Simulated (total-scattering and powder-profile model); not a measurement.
# How far must one measure? G(r) of MgTi₂O₄ and the range of Q

MgTi₂O₄, orthorhombic, space group Imm2 (No. 44), with a = 3.899 Å, b = 4.217 Å and c = 9.219 Å (computed by DFT). G(r) was computed from the structure for X-rays, with the data cut at Q = 16 and 25 Å⁻¹.

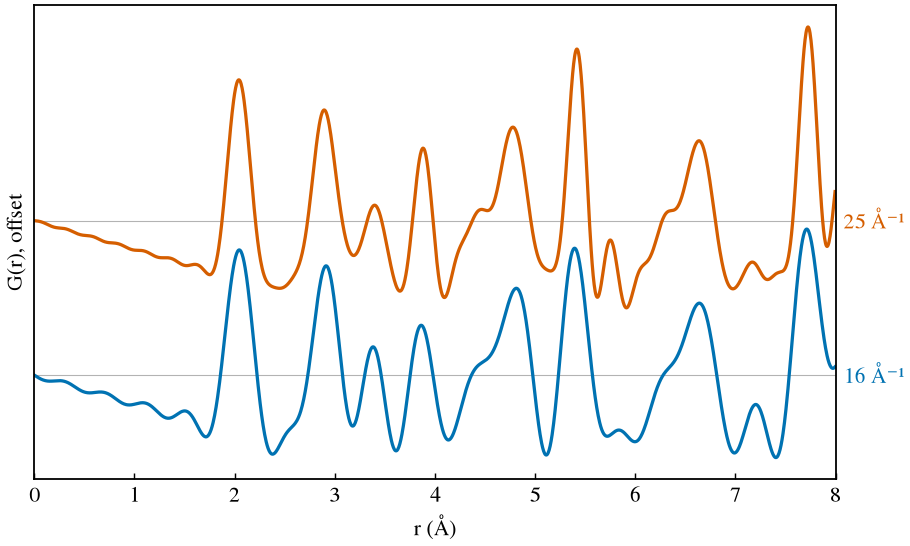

Two distances can be told apart only if they differ by about π/Q_max, which is 0.20 Å at 16 Å⁻¹ and 0.13 Å at 25 Å⁻¹. The cut also leaves ripples around every peak, with a period of about 2π/Q_max, 0.39 Å in the lowest curve. They are no distances, though they look like small peaks. Whether MgTi₂O₄ takes this structure at room conditions isn't tested here.
